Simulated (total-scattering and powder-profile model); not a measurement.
# Reading crystallite size from peak widths: Ga

Gallium (space group Cmce, No. 64), with a = 4.523 Å, b = 7.661 Å and c = 4.524 Å. The lines were simulated for Cu Kα₁ and Kα₂ radiation with everything equal but the crystallites: large ones, ones of 50 nm and 12 nm, and ones with a microstrain of 0.4 %. The left panel shows the shape that the simulation gives one line, without its neighbours; the right one shows the widths of all lines. All widths are those of the Kα₁ line alone; the Kα₂ line beside it widens the peak that is measured.

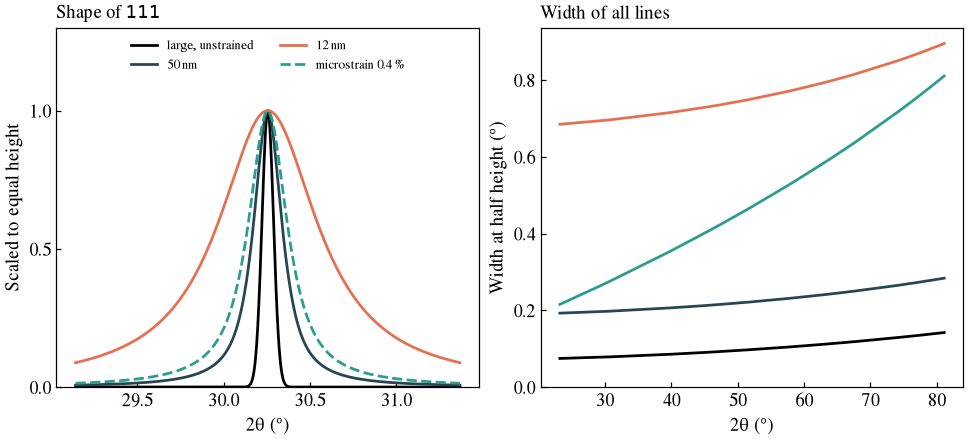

(111) at 30.3° is 0.078° wide for large, unstrained crystallites, which is the instrument's share, and 0.695° for crystallites of 12 nm. Scherrer's formula D = 0.9λ/(β cos θ), with the difference of 0.617° as β, gives 13.3 nm against the 12 nm put in; the two widths don't simply add, since the instrument's part is Gaussian and that of the size Lorentzian. Microstrain, a spread of the lattice constants, broadens lines by 4ε tan θ and so acts most at high angles (0.215° to 0.811° wide over this range at 0.4 %), while the size broadens them by 1/cos θ, nearly evenly at low angles. That difference tells the two apart.
